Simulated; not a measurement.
## CCl$_{3}$NOSn: single-point calculation

System: CCl$_{3}$NOSn, multiplicity 9, SMILES O=C=[N][Sn]([Cl])([Cl])[Cl].
Method: UKS PBE-QIDH/def2-TZVPP.

Some settings of this run were made unusual or wrong on purpose. The geometry comes from this level: PBE0-D4/def2-TZVP.

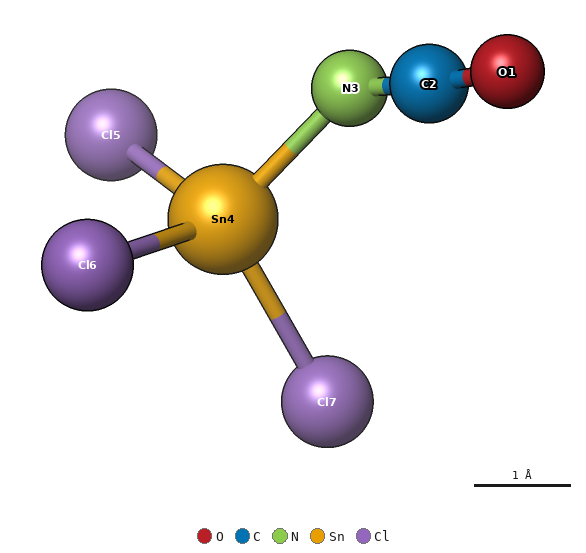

The input geometry (ball-and-stick view, seen at a tilt; atoms are numbered from 1 in the order of the input). Sticks mark near contacts. Bond lengths as drawn: Cl–Sn 2.28 to 2.29 Å, C–N 1.21 Å, C–O 1.16 Å and N–Sn 1.98 Å.

**Input file**
```yaml
crystal:
  periodic: [false, false, false]
  atoms:
    - {symbol: O, position_ang: [1.041269, -2.370114, 1.671116]}
    - {symbol: C, position_ang: [0.985925, -1.453029, 0.962372]}
    - {symbol: N, position_ang: [1.016748, -0.503996, 0.214504]}
    - {symbol: Sn, position_ang: [-0.367189, 0.717430, -0.513710]}
    - {symbol: Cl, position_ang: [0.708974, 2.250002, -1.813743]}
    - {symbol: Cl, position_ang: [-1.459372, 1.763775, 1.204022]}
    - {symbol: Cl, position_ang: [-1.864954, -0.472067, -1.770360]}
basis:
  gaussian: {orbitals: def2-TZVPP, final_grid: {core_spheres: 8, valence_spheres: 7, degree: 23}}
magnetization: {spin_polarized: true, initial_magnetization: 8}
hamiltonian: {xc: {name: PBE-QIDH}}
```

Hardware: 4 threads of Intel Xeon, 15 GiB of memory available, shared host.

Launch command:
```bash
dft run in.yaml --threads 4 --pin off --events-out ev --progress --plain --max-ram 11315MiB
```

**What the program printed**
```
Functional definition: PBE-QIDH
  name "PBE-QIDH"
  cite "Brémond, Sancho-García, Pérez-Jiménez & Adamo, J. Chem. Phys. 141, 031101 (2014) doi:10.1063/1.4890314"
  cite "Perdew, Burke & Ernzerhof, Phys. Rev. Lett. 77, 3865 (1996) doi:10.1103/PhysRevLett.77.3865"
  parameter a = 3^(-1/3)
  parameter c = 1/3
  exchange = (1 - a)*pbe_x + a*exact_x
  correlation = (1 - c)*pbe_c + c*(mp2_os + mp2_ss)
1818 factors; integrals over basis functions are off by at most 7.9e-4 eV
mean field evaluation 1: about -47864.5056 eV, gradient 7.1e1 eV
mean field evaluation 2: about -47865.0599 eV, gradient 7.0e1 eV
mean field evaluation 4: about -47830.8740 eV, gradient 9.1e1 eV
mean field evaluation 8: about -47908.7104 eV, gradient 4.1e0 eV
mean field evaluation 16: about -47909.3560 eV, gradient 5.0e-1 eV
mean field evaluation 32: about -47909.7181 eV, gradient 3.1e-4 eV
mean field evaluation 64: about -47909.6679 eV, gradient 2.8e-1 eV
mean field evaluation 96: about -47899.0259 eV, gradient 1.9e1 eV
mean field evaluation 128: about -47902.1110 eV, gradient 6.3e0 eV
mean field -47909.71805234 eV, -1760.6496640504 hartree, gradient 2.8e-6 eV, S^2 20.077336; 6 other end points of the search recorded, 0 dependent functions left out
22 core orbitals not correlated: weight in the atoms' cores, before any rotation towards them, 1.000 or more for the frozen orbitals, at most 0.000 for the correlated occupied ones
reference -47909.71807013 eV, -1760.6496647040 hartree; 29, 21 occupied and 218, 226 virtual orbitals, 1818 factors
second order -41.45230557 eV of doubles, -0.00000000 eV of singles
Total energy: -47923.53550532 eV, -1761.1574460814 hartree
```

**Outcome**

```json
{"quantity": "outcome", "value": "converged"}
{"quantity": "total energy", "value": "−47923.5355 eV"}
{"quantity": "mean-field energy", "value": "−47909.7181 eV"}
{"quantity": "⟨S²⟩", "value": "20.077"}
{"quantity": "SCF solution under orbital rotations", "value": "stable"}
{"quantity": "wall time", "value": "61 s (CPU time 3.8 min)"}
{"quantity": "peak memory", "value": "1.6 GiB"}
```

The input was spoiled on purpose: spin. The program still converged, but the numbers can't be taken as results for the intended system.
